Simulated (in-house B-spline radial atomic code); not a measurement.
# Yb²⁰⁺: binding energies from hole states

How much more does a second hole in Yb²⁰⁺ cost because of the first?

The numbers are computed with in-house B-spline radial atomic code version 1 (Dirac-Hartree-Fock, average of configuration, Fermi nucleus, basis-set limit), except any that are marked as measured or tabulated.

## 1. The atom as given

- element: ytterbium (Z = 70)
- charge: +20
- electrons: 50
- configuration: [Kr] 4d10 4f4
- Hamiltonian: Dirac-Coulomb
- nucleus: Fermi, rms radius 5.311 fm

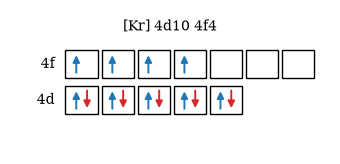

The shells outside the core, filled by Hund's rule for the drawing.

The boxes draw the filling by Hund's rule, which heavy ions in jj coupling don't follow; these runs average over all states of the configuration.

Settings, as recorded:

```ini
Z = 70
electrons = 50.0
configuration = [Kr] 4d10 4f4
hamiltonian = dirac
method = hf
spin_polarised = False
nucleus = fermi
rms_radius = 5.3108
mass_number = 174
atomic_mass = 173.938867545
speed_of_light = 137.035999084
```

The reference is known from an earlier run: -13917.174985 hartree in all. Up to eight levels, counted from the top:

| orbital | occupation | energy (eV) | <r> (bohr) |
| --- | --- | --- | --- |
| 3d5/2 | 6 | -2121.37 | 0.1972 |
| 4s1/2 | 2 | -1035.39 | 0.4732 |
| 4p1/2 | 2 | -940.77 | 0.4773 |
| 4p3/2 | 4 | -883.82 | 0.5024 |
| 4d3/2 | 4 | -725.38 | 0.5101 |
| 4d5/2 | 6 | -714.23 | 0.5183 |
| 4f5/2 | 1.71429 | -530.27 | 0.5192 |
| 4f7/2 | 2.28571 | -528.05 | 0.5228 |

Single holes known from earlier runs (ΔSCF): 1s 62189.2 eV, 2s 11103.4 eV, 2p1/2 10585.8 eV, 3p1/2 2761.20 eV, 3d3/2 2154.62 eV, 4d5/2 711.92 eV.

## 2. The 3p1/2 and 3d3/2 holes

In configurations, a minus sign after the shell means j = l − 1/2 and a plus sign j = l + 1/2; the count of electrons follows.

Changes to the settings of step 1:

```diff
@@ -1,4 +1,4 @@
 Z = 70
-electrons = 50.0
-configuration = [Kr] 4d10 4f4
+electrons = 48.0
+configuration = 1s2 2s2 2p6 3s2 3p-1 3p+4 3d-3 3d+6 4s2 4p6 4d10 4f4
 hamiltonian = dirac
```

The program writes no log. Results of the run, from its result record (rounded, main fields):

```text
{
  "status": "converged",
  "iterations": 9,
  "energy [hartree]": {"total": -13733.5179058, "kinetic": 15263.3313345, "nuclear": -32853.5473874, "coulomb": 4107.26923011, "exact_exchange": -250.571083012},
  "breit [hartree]": {"gaunt": 15.42442, "retardation": -1.629776, "frequency_dependence": -0.2545218},
  "qed [hartree]": {"self_energy": 11.33914, "uehling": -2.001719, "wichmann_kroll": 0.07297797},
  "recoil [hartree]": 0.02784209,
  "total_with_corrections [hartree]": -13710.5395445,
  "orbitals [hartree, bohr; first row names the columns]": [
    ["name", "occ", "eps", "<r>"],
    ["1s1/2", 2.0, -2297.2977, 0.019657],
    ["2s1/2", 2.0, -417.70607, 0.082591],
    ["2p1/2", 2.0, -398.70251, 0.068777],
    ["2p3/2", 4.0, -360.46889, 0.076162],
    ["3s1/2", 2.0, -116.27124, 0.21372],
    ["3p1/2", 1.0, -108.36844, 0.20451],
    ["3p3/2", 4.0, -99.884665, 0.21687],
    ["3d3/2", 3.0, -86.20055, 0.19151],
    ["3d5/2", 6.0, -84.700837, 0.19422],
    ["4s1/2", 2.0, -41.966706, 0.46247],
    ["4p1/2", 2.0, -38.413345, 0.46455],
    ["4p3/2", 4.0, -36.270839, 0.48833],
    ["4d3/2", 4.0, -30.403385, 0.48973],
    ["4d5/2", 6.0, -30.014054, 0.49773],
    ["4f5/2", 1.7143, -23.191792, 0.48601],
    ["4f7/2", 2.2857, -23.177299, 0.48691]
  ],
  "sum_r [bohr^k]": {"-1": 469.3573, "1": 14.58476, "2": 6.767868},
  "energy_minus_base [hartree]": 183.657079,
  "energy_minus_base_with_corrections [hartree]": 183.326534
}
```

Wall time 0.89 s (1 thread, shared host).

energy_minus_base is the energy less that of the reference run.

## 3. The 3p1/2 and 4d5/2 holes

Changes to the settings of step 2:

```diff
@@ -2,3 +2,3 @@
 electrons = 48.0
-configuration = 1s2 2s2 2p6 3s2 3p-1 3p+4 3d-3 3d+6 4s2 4p6 4d10 4f4
+configuration = 1s2 2s2 2p6 3s2 3p-1 3p+4 3d10 4s2 4p6 4d-4 4d+5 4f4
 hamiltonian = dirac
```

Main fields:

```text
{
  "status": "converged",
  "iterations": 9,
  "energy [hartree]": {"total": -13787.6901985, "kinetic": 15319.0894203, "nuclear": -33017.7380368, "coulomb": 4165.2722634, "exact_exchange": -254.313845422},
  "breit [hartree]": {"gaunt": 15.52304, "retardation": -1.637861, "frequency_dependence": -0.2533869},
  "qed [hartree]": {"self_energy": 11.32975, "uehling": -2.000789, "wichmann_kroll": 0.07294414},
  "recoil [hartree]": 0.02780631,
  "total_with_corrections [hartree]": -13764.6286995,
  "orbitals [hartree, bohr; first row names the columns]": [
    ["name", "occ", "eps", "<r>"],
    ["1s1/2", 2.0, -2294.8961, 0.019657],
    ["2s1/2", 2.0, -415.4017, 0.082633],
    ["2p1/2", 2.0, -396.48792, 0.068838],
    ["2p3/2", 4.0, -358.08437, 0.076202],
    ["3s1/2", 2.0, -114.95242, 0.21455],
    ["3p1/2", 1.0, -107.20242, 0.20537],
    ["3p3/2", 4.0, -98.537796, 0.21795],
    ["3d3/2", 4.0, -84.642004, 0.19142],
    ["3d5/2", 6.0, -83.074595, 0.19593],
    ["4s1/2", 2.0, -41.547986, 0.46563],
    ["4p1/2", 2.0, -38.044391, 0.46811],
    ["4p3/2", 4.0, -35.838311, 0.49234],
    ["4d3/2", 4.0, -30.093245, 0.49568],
    ["4d5/2", 5.0, -29.656485, 0.50296],
    ["4f5/2", 1.7143, -22.910742, 0.49337],
    ["4f7/2", 2.2857, -22.784951, 0.49581]
  ],
  "sum_r [bohr^k]": {"-1": 471.7029, "1": 14.40798, "2": 6.657567},
  "energy_minus_base [hartree]": 129.484786,
  "energy_minus_base_with_corrections [hartree]": 129.237379
}
```

Wall time 0.9 s (1 thread, shared host).

## 4. The 1s and 2s holes

Changes to the settings of step 3:

```diff
@@ -2,3 +2,3 @@
 electrons = 48.0
-configuration = 1s2 2s2 2p6 3s2 3p-1 3p+4 3d10 4s2 4p6 4d-4 4d+5 4f4
+configuration = 1s1 2s1 2p6 3s2 3p6 3d10 4s2 4p6 4d10 4f4
 hamiltonian = dirac
```

Main fields:

```text
{
  "status": "converged",
  "iterations": 14,
  "energy [hartree]": {"total": -11212.9425515, "kinetic": 12286.090291, "nuclear": -27175.3900451, "coulomb": 3873.15620436, "exact_exchange": -196.799001832},
  "breit [hartree]": {"gaunt": 7.247898, "retardation": -1.042167, "frequency_dependence": -0.1290506},
  "qed [hartree]": {"self_energy": 6.187747, "uehling": -1.065303, "wichmann_kroll": 0.03893406},
  "recoil [hartree]": 0.02346261,
  "total_with_corrections [hartree]": -11201.6810307,
  "orbitals [hartree, bohr; first row names the columns]": [
    ["name", "occ", "eps", "<r>"],
    ["1s1/2", 1.0, -2247.0254, 0.019337],
    ["2s1/2", 1.0, -526.96012, 0.08207],
    ["2p1/2", 2.0, -413.10093, 0.067409],
    ["2p3/2", 4.0, -372.15806, 0.074848],
    ["3s1/2", 2.0, -118.59081, 0.21059],
    ["3p1/2", 2.0, -111.17035, 0.1997],
    ["3p3/2", 4.0, -102.13429, 0.21316],
    ["3d3/2", 4.0, -88.530792, 0.18618],
    ["3d5/2", 6.0, -86.502613, 0.19043],
    ["4s1/2", 2.0, -42.365607, 0.45828],
    ["4p1/2", 2.0, -39.020049, 0.45871],
    ["4p3/2", 4.0, -36.694335, 0.4829],
    ["4d3/2", 4.0, -30.751545, 0.4848],
    ["4d5/2", 6.0, -30.273661, 0.49278],
    ["4f5/2", 1.7143, -23.152082, 0.48439],
    ["4f7/2", 2.2857, -23.04806, 0.4879]
  ],
  "sum_r [bohr^k]": {"-1": 388.231, "1": 14.70313, "2": 6.711158},
  "energy_minus_base [hartree]": 2704.23243,
  "energy_minus_base_with_corrections [hartree]": 2692.18505
}
```

It took 1.2 s on 1 thread, shared host.

## 5. The 2p1/2 and 3p1/2 holes

Changes to the settings of step 4:

```diff
@@ -2,3 +2,3 @@
 electrons = 48.0
-configuration = 1s1 2s1 2p6 3s2 3p6 3d10 4s2 4p6 4d10 4f4
+configuration = 1s2 2s2 2p-1 2p+4 3s2 3p-1 3p+4 3d10 4s2 4p6 4d10 4f4
 hamiltonian = dirac
```

Main fields:

```text
{
  "status": "converged",
  "iterations": 13,
  "energy [hartree]": {"total": -13422.9210154, "kinetic": 14859.9885465, "nuclear": -32069.8924507, "coulomb": 4026.23293136, "exact_exchange": -239.250042576},
  "breit [hartree]": {"gaunt": 14.09718, "retardation": -1.484262, "frequency_dependence": -0.2534841},
  "qed [hartree]": {"self_energy": 11.32819, "uehling": -1.997312, "wichmann_kroll": 0.07276152},
  "recoil [hartree]": 0.02851808,
  "total_with_corrections [hartree]": -13401.1294225,
  "orbitals [hartree, bohr; first row names the columns]": [
    ["name", "occ", "eps", "<r>"],
    ["1s1/2", 2.0, -2307.2478, 0.019642],
    ["2s1/2", 2.0, -421.57573, 0.08226],
    ["2p1/2", 1.0, -382.91418, 0.065702],
    ["2p3/2", 4.0, -365.41321, 0.075683],
    ["3s1/2", 2.0, -117.11996, 0.21258],
    ["3p1/2", 1.0, -132.01976, 0.20603],
    ["3p3/2", 4.0, -100.77847, 0.21536],
    ["3d3/2", 4.0, -87.018162, 0.18855],
    ["3d5/2", 6.0, -85.572455, 0.19239],
    ["4s1/2", 2.0, -42.116665, 0.46086],
    ["4p1/2", 2.0, -38.568101, 0.46244],
    ["4p3/2", 4.0, -36.437101, 0.48615],
    ["4d3/2", 4.0, -30.554302, 0.48833],
    ["4d5/2", 6.0, -30.147195, 0.49527],
    ["4f5/2", 1.7143, -23.196359, 0.48471],
    ["4f7/2", 2.2857, -23.126048, 0.48718]
  ],
  "sum_r [bohr^k]": {"-1": 458.1622, "1": 14.63406, "2": 6.744917},
  "energy_minus_base [hartree]": 494.25397,
  "energy_minus_base_with_corrections [hartree]": 492.736656
}
```

Wall time 1.3 s (1 thread, shared host).

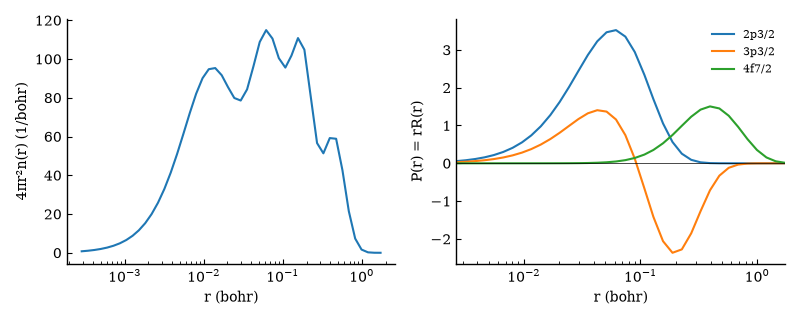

Radial density (left) and the radial functions of 2p3/2, 3p3/2, 4f7/2 (right).

Clear maxima of the radial density (full grid of the record): 0.014, 0.062, 0.16, 0.39 bohr.

X-ray form factor of the spherical density:

| sinθ/λ (1/Å) | f (electrons) |
| --- | --- |
| 0 | 48.000 |
| 0.1 | 47.507 |
| 0.2 | 46.074 |
| 0.3 | 43.835 |
| 0.4 | 40.984 |
| 0.6 | 34.369 |
| 0.8 | 27.922 |
| 1 | 22.697 |
| 1.4 | 16.466 |
| 1.8 | 13.453 |
| 2.5 | 9.620 |
| 4 | 4.883 |
| 6 | 3.272 |

## 6. The 1s and 1s holes

Changes to the settings of step 5:

```diff
@@ -2,3 +2,3 @@
 electrons = 48.0
-configuration = 1s2 2s2 2p-1 2p+4 3s2 3p-1 3p+4 3d10 4s2 4p6 4d10 4f4
+configuration = 2s2 2p6 3s2 3p6 3d10 4s2 4p6 4d10 4f4
 hamiltonian = dirac
```

Main fields:

```text
{
  "status": "converged",
  "iterations": 13,
  "energy [hartree]": {"total": -9302.9786433, "kinetic": 10092.4145957, "nuclear": -23029.551081, "coulomb": 3847.79032869, "exact_exchange": -213.632486715},
  "breit [hartree]": {"gaunt": 5.017821, "retardation": -0.468338, "frequency_dependence": -0.01463787},
  "qed [hartree]": {"self_energy": 2.336012, "uehling": -0.3327178, "wichmann_kroll": 0.01214918},
  "recoil [hartree]": 0.02150065,
  "total_with_corrections [hartree]": -9296.40685441,
  "orbitals [hartree, bohr; first row names the columns]": [
    ["name", "occ", "eps", "<r>"],
    ["2s1/2", 2.0, -432.67085, 0.081029],
    ["2p1/2", 2.0, -419.53278, 0.066698],
    ["2p3/2", 4.0, -377.05158, 0.074204],
    ["3s1/2", 2.0, -119.35728, 0.20981],
    ["3p1/2", 2.0, -112.0636, 0.1984],
    ["3p3/2", 4.0, -102.78097, 0.21206],
    ["3d3/2", 4.0, -88.663461, 0.18561],
    ["3d5/2", 6.0, -86.597299, 0.18993],
    ["4s1/2", 2.0, -42.549681, 0.45659],
    ["4p1/2", 2.0, -39.230759, 0.45652],
    ["4p3/2", 4.0, -36.847933, 0.48106],
    ["4d3/2", 4.0, -30.78048, 0.48409],
    ["4d5/2", 6.0, -30.29394, 0.49221],
    ["4f5/2", 1.7143, -23.100346, 0.48546],
    ["4f7/2", 2.2857, -22.997263, 0.48897]
  ],
  "sum_r [bohr^k]": {"-1": 328.9971, "1": 14.72885, "2": 6.693363},
  "energy_minus_base [hartree]": 4614.19634,
  "energy_minus_base_with_corrections [hartree]": 4597.45922
}
```

It took 1.1 s on 1 thread, shared host.

## 7. What the holes cost

| two holes | ΔSCF (eV) | less the two single holes (eV) |
| --- | --- | --- |
| 3p1/2 and 3d3/2 | 4997.56 | 81.74 |
| 3p1/2 and 4d5/2 | 3523.46 | 50.34 |
| 1s and 2s | 73585.9 | 293.27 |
| 2p1/2 and 3p1/2 | 13449.3 | 102.32 |
| 1s and 1s | 125558.7 | 1180.26 |

What this shows: Two holes cost more than the sum of each, because the second electron leaves a more charged ion. The excess runs from 50.3 eV (3p1/2 and 4d5/2) to 1180.3 eV (1s and 1s); it tends to be largest where both holes are compact. Two partly filled shells share a symmetry and can mix in the average, which may lower the energy, in these hole states: 1s and 2s; 2p1/2 and 3p1/2. Values are for the free ion, measured from the vacuum level.
